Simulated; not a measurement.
# How much light CaO reflects

Lime (CaO), space group Fm3̄m (No. 225), with a = 4.813 Å. The program computed the response with PBEsol, for independent particles, on a mesh of 12 × 12 × 12 k-points with the bands interpolated in between, with Gaussian lines of 0.17 eV full width. The curve follows from the dielectric function.

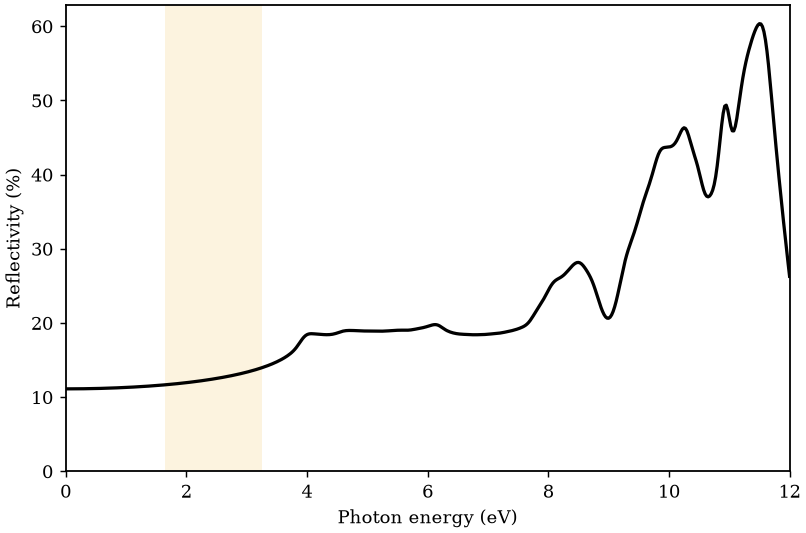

At normal incidence a surface in air reflects 12.0 % of light of 2.0 eV. In the range shown reflectivity peaks at 11.5 eV with 60 %. Visible light is shaded. All of it lies below the calculated gap, so a perfect crystal would be colourless at this level.

Excitons, which would raise the index near the gap, are left out. Local fields are left out too. The smallest gap of all, 3.56 eV, is indirect; the weak absorption that sets in there needs phonons and is missing here. PBEsol as a rule gives too small a gap, and with it too large a refractive index.

Run time: 3 s on 4 threads of Intel Xeon at 2.60GHz (Ice Lake), shared host (SCF, optical response and bands, PBEsol, CaO, 2 atoms, k-mesh 8×8×8, cutoff 420 eV, dense mesh 12×12×12).
